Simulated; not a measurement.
**C₃H₆ClFO: single points with varied inputs**

Aim: run C₃H₆ClFO under a spread of inputs, and see what each costs and gives.

Program: an electronic-structure code, Gaussian basis. Level of theory: the settings change from run to run. These are calculated values, not measurements.

## Step 1: The molecule

An earlier PBE0-D4 in a triple-zeta def2 set relaxation fixed the geometry.

SMILES `CC(O)(Cl)CF`, 12 atoms, charge 0, spin multiplicity 1.

Atoms are counted from 1 here; the program's logs count them from 0.

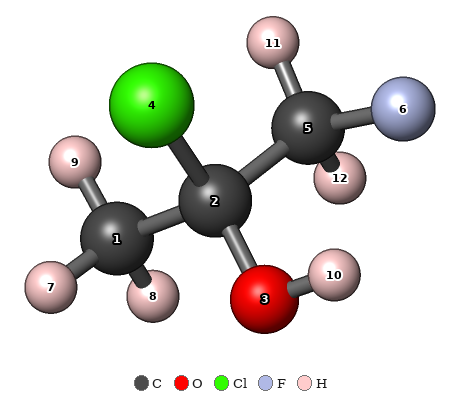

The geometry (carbon dark grey, oxygen red, chlorine green, fluorine light blue, hydrogen pink); atoms are numbered from 1 in the order of the file.

## Step 2: SPW92/6-31G*

Options: a point charge of 1.00 e beside it, high accuracy.

Contents of in.yaml:

```yaml
crystal:
  periodic: [false, false, false]
  atoms:
    - {symbol: C, position_ang: [-1.348208, -0.150080, 0.387819]}
    - {symbol: C, position_ang: [0.112481, 0.212340, 0.331246]}
    - {symbol: O, position_ang: [0.775945, -0.440284, 1.342145]}
    - {symbol: Cl, position_ang: [0.261305, 2.027986, 0.561132]}
    - {symbol: C, position_ang: [0.724836, -0.109734, -1.019542]}
    - {symbol: F, position_ang: [2.090329, 0.072243, -0.962455]}
    - {symbol: H, position_ang: [-1.753366, 0.134818, 1.357883]}
    - {symbol: H, position_ang: [-1.457188, -1.229920, 0.264148]}
    - {symbol: H, position_ang: [-1.906230, 0.365602, -0.393170]}
    - {symbol: H, position_ang: [1.722858, -0.303010, 1.215436]}
    - {symbol: H, position_ang: [0.316161, 0.528983, -1.803429]}
    - {symbol: H, position_ang: [0.538075, -1.164140, -1.247113]}
basis:
  gaussian: {orbitals: "6-31G*", point_charges: [{charge: 1.00, position_ang: [6.516, -0.876, 0.673]}]}
hamiltonian: {xc: {name: SPW92}}
accuracy: high
```

Command:

```console
$ dft run in.yaml --threads 4 --pin off --events-out ev --progress --plain --max-ram 10444MiB
```

Output:

```text
Functional definition: SPW92
  name "SPW92"
  cite "Dirac, Proc. Camb. Phil. Soc. 26, 376 (1930) doi:10.1017/S0305004100016108"
  cite "Slater, Phys. Rev. 81, 385 (1951) doi:10.1103/PhysRev.81.385"
  cite "Perdew & Wang, Phys. Rev. B 45, 13244 (1992) doi:10.1103/PhysRevB.45.13244"
  exchange = slater_x
  correlation = pw_c
2484 factors; integrals over basis functions are off by at most 3.9e-9 eV
mean field evaluation 1: about -20384.2611 eV, gradient 6.3e1 eV
mean field evaluation 2: about -20370.1211 eV, gradient 1.0e2 eV
mean field evaluation 4: about -20392.4462 eV, gradient 4.5e0 eV
mean field evaluation 8: about -20392.4752 eV, gradient 1.0e-1 eV
mean field evaluation 16: about -20392.4752 eV, gradient 1.5e-5 eV
mean field -20392.47523508 eV, -749.4096423730 hartree, gradient 5.4e-8 eV, S^2 0.000000; 0 other end points of the search recorded, 0 dependent functions left out
reference -20392.47523746 eV, -749.4096424607 hartree; 29, 29 occupied and 77, 77 virtual orbitals, 2484 factors
Total energy: -20392.47523746 eV, -749.4096424607 hartree
```

Wall time 1.2 s (4 threads of Intel Xeon 6975P-C, shared host).

## Step 3: SVWN5/STO-3G

Edit in.yaml of step 2 so:

```diff
@@ -16,4 +16,4 @@
 basis:
-  gaussian: {orbitals: "6-31G*", point_charges: [{charge: 1.00, position_ang: [6.516, -0.876, 0.673]}]}
-hamiltonian: {xc: {name: SPW92}}
-accuracy: high
+  gaussian: {orbitals: STO-3G}
+hamiltonian: {xc: {name: SVWN5}}
+output: {forces: true}
```

Same command.

Output, cut to the lines that bear on the results:

```text
Functional definition: SVWN5
  name "SVWN5"
  cite "Dirac, Proc. Camb. Phil. Soc. 26, 376 (1930) doi:10.1017/S0305004100016108"
  cite "Slater, Phys. Rev. 81, 385 (1951) doi:10.1103/PhysRev.81.385"
  cite "Vosko, Wilk & Nusair, Can. J. Phys. 58, 1200 (1980) doi:10.1139/p80-159"
[...]
551 factors; integrals over basis functions are off by at most 3.5e-5 eV
[...]
mean field -20147.84903586 eV, -740.4197953653 hartree, gradient 8.8e-6 eV, S^2 0.000000; 0 other end points of the search recorded, 0 dependent functions left out
[...]
reference -20147.84905795 eV, -740.4197961769 hartree; 29, 29 occupied and 11, 11 virtual orbitals, 551 factors
Total energy: -20147.84905795 eV, -740.4197961769 hartree
Atom 0 at    -1.348208    -0.150080     0.387819 Å, force    -0.756665    -0.274319     0.191887 eV/Å
Atom 1 at     0.112481     0.212340     0.331246 Å, force    -0.172273    -0.375244     0.307378 eV/Å
Atom 2 at     0.775945    -0.440284     1.342145 Å, force    -3.243961    -1.761591     2.367636 eV/Å
Atom 3 at     0.261305     2.027986     0.561132 Å, force     0.068070     1.972273     0.022316 eV/Å
Atom 4 at     0.724836    -0.109734    -1.019542 Å, force     1.207338     0.004804    -0.986872 eV/Å
Atom 5 at     2.090329     0.072243    -0.962455 Å, force     1.361035     0.206510     0.438014 eV/Å
Atom 6 at    -1.753366     0.134818     1.357883 Å, force    -0.228666     0.106974     0.423456 eV/Å
Atom 7 at    -1.457188    -1.229920     0.264148 Å, force    -0.092736    -0.397837    -0.084029 eV/Å
Atom 8 at    -1.906230     0.365602    -0.393170 Å, force    -0.172427     0.209551    -0.344814 eV/Å
Atom 9 at     1.722858    -0.303010     1.215436 Å, force     3.569449     0.781010    -1.274293 eV/Å
Atom 10 at     0.316161     0.528983    -1.803429 Å, force    -0.860279     0.506983    -0.775281 eV/Å
Atom 11 at     0.538075    -1.164140    -1.247113 Å, force    -0.678885    -0.979113    -0.285398 eV/Å
Dipole moment:    -0.026387    -0.499836    -0.233224 e Å
```

It took 0.35 s on 4 threads of Intel Xeon 6975P-C, shared host.

Largest force 4.385 eV/Å, dipole 2.65 D.

## Step 4: PBE0/cc-pVTZ-DK

Set apart from the defaults: multiplicity 3, a grid of angular degree 47, relativity set to none.

Edit in.yaml of step 3 so:

```diff
@@ -16,4 +16,5 @@
 basis:
-  gaussian: {orbitals: STO-3G}
-hamiltonian: {xc: {name: SVWN5}}
+  gaussian: {orbitals: cc-pVTZ-DK, final_grid: {core_spheres: 20, valence_spheres: 16, degree: 47}}
+magnetization: {spin_polarized: true, initial_magnetization: 2}
+hamiltonian: {xc: {name: PBE0}, pseudopotentials: {relativity: none}}
 output: {forces: true}
```

Launched as before.

Output, cut to the lines that bear on the results:

```text
Functional definition: PBE0
  name "PBE0"
  cite "Adamo & Barone, J. Chem. Phys. 110, 6158 (1999) doi:10.1063/1.478522"
  cite "Perdew, Burke & Ernzerhof, Phys. Rev. Lett. 77, 3865 (1996) doi:10.1103/PhysRevLett.77.3865"
  parent pbe
[...]
1501 factors; their error is unknown
[...]
mean field -20468.98634241 eV, -752.2213737064 hartree, gradient 2.9e-7 eV, S^2 2.006153; 4 other end points of the search recorded, 0 dependent functions left out
[...]
reference -20468.98637167 eV, -752.2213747816 hartree; 30, 28 occupied and 238, 240 virtual orbitals, 1501 factors
WARN: the results are in doubt because the basis set is contracted for relativity, which is off
Total energy: -20468.98637167 eV, -752.2213747816 hartree
Atom 0 at    -1.348208    -0.150080     0.387819 Å, force     0.439654     0.149679    -0.184319 eV/Å
Atom 1 at     0.112481     0.212340     0.331246 Å, force    -1.290255    -6.561583    -1.775187 eV/Å
Atom 2 at     0.775945    -0.440284     1.342145 Å, force     0.690321    -0.303922     0.586535 eV/Å
Atom 3 at     0.261305     2.027986     0.561132 Å, force     0.691543     7.222214     1.219267 eV/Å
Atom 4 at     0.724836    -0.109734    -1.019542 Å, force    -0.493174    -0.496260     0.234202 eV/Å
Atom 5 at     2.090329     0.072243    -0.962455 Å, force     0.317024     0.089306     0.069629 eV/Å
Atom 6 at    -1.753366     0.134818     1.357883 Å, force    -0.081448     0.047525     0.112562 eV/Å
Atom 7 at    -1.457188    -1.229920     0.264148 Å, force    -0.163714    -0.148992    -0.032556 eV/Å
Atom 8 at    -1.906230     0.365602    -0.393170 Å, force    -0.114486    -0.001469    -0.066857 eV/Å
Atom 9 at     1.722858    -0.303010     1.215436 Å, force    -0.022205     0.089055     0.102679 eV/Å
Atom 10 at     0.316161     0.528983    -1.803429 Å, force    -0.115379     0.081731    -0.005465 eV/Å
Atom 11 at     0.538075    -1.164140    -1.247113 Å, force     0.142119    -0.167283    -0.260491 eV/Å
Dipole moment:    -0.170401    -0.192270    -0.146408 e Å
In doubt: the basis set is contracted for relativity, which is off
```

Run time: 26 s. Hardware: 4 threads of Intel Xeon 6975P-C, shared host; peak memory 1.5 GiB.

Largest force 7.357 eV/Å, dipole 1.42 D, ⟨S²⟩ 2.006. The log holds a warning on this run.

## Step 5: r2SCAN50/cc-pVDZ

This run has charge +1, multiplicity 2, restricted open-shell orbitals, high accuracy, the search for lower states set to off.

Edit in.yaml of step 4 so:

```diff
@@ -16,5 +16,8 @@
 basis:
-  gaussian: {orbitals: cc-pVTZ-DK, final_grid: {core_spheres: 20, valence_spheres: 16, degree: 47}}
-magnetization: {spin_polarized: true, initial_magnetization: 2}
-hamiltonian: {xc: {name: PBE0}, pseudopotentials: {relativity: none}}
+  gaussian: {orbitals: cc-pVDZ}
+total_charge: 1
+magnetization: {spin_polarized: false, initial_magnetization: 1}
+hamiltonian: {xc: {name: r2SCAN50}}
+accuracy: high
+scf: {lower_state_search: off}
 output: {forces: true}
```

Launched as before.

Output, cut to the lines that bear on the results:

```text
Functional definition: r2SCAN50
  name "r2SCAN50"
  cite "Bursch, Neugebauer, Ehlert & Grimme, J. Chem. Phys. 156, 134105 (2022) doi:10.1063/5.0086040"
  cite "Furness, Kaplan, Ning, Perdew & Sun, J. Phys. Chem. Lett. 11, 8208 (2020) doi:10.1021/acs.jpclett.0c02405"
  cite "Furness, Kaplan, Ning, Perdew & Sun, J. Phys. Chem. Lett. 11, 9248 (2020) doi:10.1021/acs.jpclett.0c03077"
  parent r2scan
[...]
2853 factors; integrals over basis functions are off by at most 4.2e-9 eV
[...]
mean field -20478.25274405 eV, -752.5619076856 hartree, gradient 2.2e-8 eV, S^2 0.750000; 0 other end points of the search recorded, 0 dependent functions left out
[...]
reference -20478.25274496 eV, -752.5619077188 hartree; 29, 28 occupied and 89, 90 virtual orbitals, 2853 factors
Total energy: -20478.25274496 eV, -752.5619077188 hartree
[...]
Atom 4 at     0.724836    -0.109734    -1.019542 Å, force     1.279208     0.563989    -0.976678 eV/Å
Atom 5 at     2.090329     0.072243    -0.962455 Å, force    -1.071008     0.011031     0.295991 eV/Å
Atom 6 at    -1.753366     0.134818     1.357883 Å, force    -0.027117    -0.121868     0.031625 eV/Å
Atom 7 at    -1.457188    -1.229920     0.264148 Å, force     0.329365     0.027519     0.005799 eV/Å
Atom 8 at    -1.906230     0.365602    -0.393170 Å, force    -0.080309    -0.084776    -0.035366 eV/Å
Atom 9 at     1.722858    -0.303010     1.215436 Å, force    -0.029704    -0.289071     0.096068 eV/Å
Atom 10 at     0.316161     0.528983    -1.803429 Å, force    -0.000906    -0.083108    -0.035572 eV/Å
Atom 11 at     0.538075    -1.164140    -1.247113 Å, force    -0.206351     0.107060     0.313077 eV/Å
Dipole moment:    -0.515612     0.226871    -0.067972 e Å
Checks for a lower state left out: stability, starts, cluster_reference, orbital_swaps, neighbouring_geometries, increment
```

Run time: 10 s. Hardware: 4 threads of Intel Xeon 6975P-C, shared host.

Largest force 3.632 eV/Å.

## Step 6: MP2/cc-pVTZ

Set apart from the defaults: charge +1, multiplicity 2, density fitting with def2-universal-jkfit, the search for lower states set to full.

Edit in.yaml of step 5 so:

```diff
@@ -16,8 +16,7 @@
 basis:
-  gaussian: {orbitals: cc-pVDZ}
+  gaussian: {orbitals: cc-pVTZ, fitting: {mean_field: def2-universal-jkfit}}
 total_charge: 1
-magnetization: {spin_polarized: false, initial_magnetization: 1}
-hamiltonian: {xc: {name: r2SCAN50}}
-accuracy: high
-scf: {lower_state_search: off}
-output: {forces: true}
+magnetization: {spin_polarized: true, initial_magnetization: 1}
+hamiltonian: {xc: {name: HF}}
+correlation: {method: mp2}
+scf: {lower_state_search: full}
```

Launched as before.

Output, cut to the lines that bear on the results:

```text
Functional definition: HF
  name "HF"
  cite "Fock, Z. Phys. 61, 126 (1930) doi:10.1007/BF01340294"
  parent pbe
[...]
615 factors; integrals over basis functions are off by at most 9.4e-1 eV
[...]
mean field -20426.41514842 eV, -750.6569111828 hartree, gradient 2.7e-6 eV, S^2 0.761748; 8 other end points of the search recorded, 0 dependent functions left out
10 core orbitals not correlated: weight in the atoms' cores, before any rotation towards them, 1.000 or more for the frozen orbitals, at most 0.000 for the correlated occupied ones
reference -20426.41514842 eV, -750.6569111828 hartree; 19, 18 occupied and 239, 240 virtual orbitals, 615 factors
second order -31.40123438 eV of doubles, -0.00000000 eV of singles
Total energy: -20457.81638280 eV, -751.8108852618 hartree
```

Wall time 17 s (4 threads of Intel Xeon 6975P-C, shared host).

⟨S²⟩ 0.762.

(Part 1 of 2 ends here.)
